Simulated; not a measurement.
# The refractive index n and extinction coefficient k of GeS

GeS, orthorhombic, space group Pnma (No. 62), with a = 10.481 Å, b = 3.646 Å and c = 4.299 Å. The program computed the response with LDA, for independent particles, on a mesh of 4 × 8 × 6 k-points with the bands interpolated in between, with Gaussian lines of 0.17 eV full width. The curves follow from the dielectric function for the field along the crystal's 10.48 Å period.

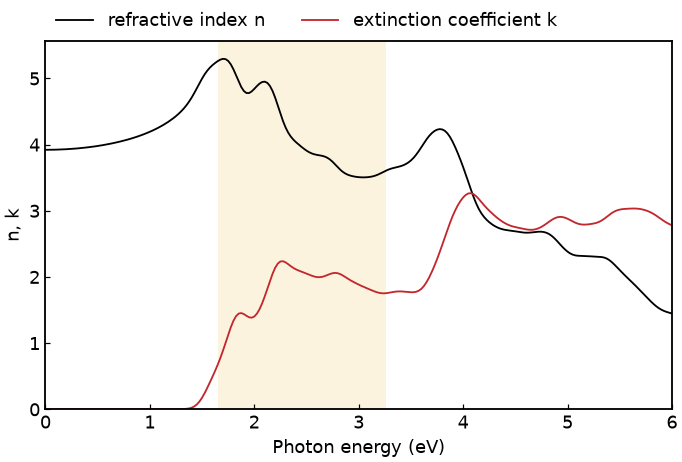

k, which sets how fast the wave dies away, is largest at 4.1 eV (3.26). Visible light is shaded.

Local fields are left out. Since LDA tends to underestimate gaps, a measured spectrum probably starts at higher energy, and what the run absorbs below the true gap is an error of the functional.

Run time: 30 s on 4 threads of AMD EPYC 9R45 (Zen 5), shared host (SCF, optical response and bands, LDA, GeS, 8 atoms, k-mesh 2×6×5, cutoff 420 eV, dense mesh 4×8×6).
